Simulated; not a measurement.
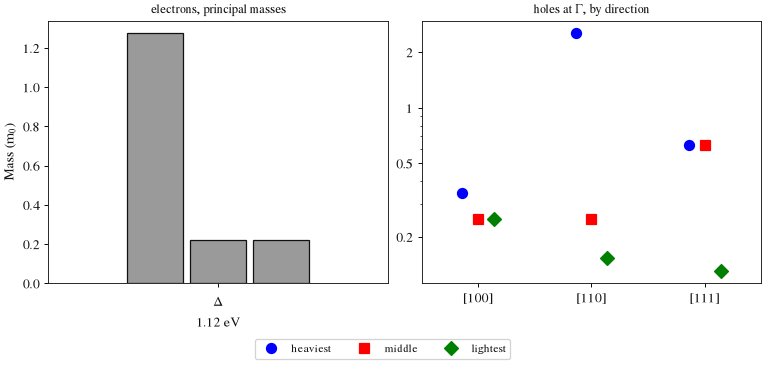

Effective masses at the band extrema of zincblende BP, space group F-43m (No. 216), 2 atoms in the primitive cell, in a cell relaxed beforehand (cubic a = 4.520 Å), in units of the free-electron mass, from finite differences of the levels. Left, the three principal masses of each conduction valley, with its energy above the valence top; right, the masses of the bands that meet at the valence top. Δ is the valley on the line from Γ to X.

PBEsol, all-electron LAPW, no spin polarisation, no spin-orbit coupling, 8×8×8 k mesh.

What are the masses of the lowest valley?

It lies at Δ, 1.12 eV above the valence top, with one mass of 1.27 and two of 0.222. Its 6 equivalent valleys give a density-of-states mass N^(2/3) (m1 m2 m3)^(1/3) = 1.31, and averaged over them a conductivity mass 3/(1/m1 + 1/m2 + 1/m3) = 0.306.

How do the hole masses depend on direction?

Along [100] 0.345, 0.251 and 0.251; along [110] 2.55, 0.251 and 0.154; along [111] 0.629, 0.629 and 0.13.

LDA, GGA and most meta-GGA functionals understate gaps. Without spin-orbit coupling the bands that meet at the top aren't the heavy and light holes of experiment. An understated gap makes light masses too light.

Time and hardware: the run behind this (2 atoms in its input) took 5.1 s on one thread of Arm Neoverse V2, with a peak memory of 0.21 GiB. The command was `dft run input.yaml --threads 1 --pin off --max-ram 3072MiB --backend cpu --events-out ev --progress --plain --runs-dir out`. The host was shared, and the program was a development build.
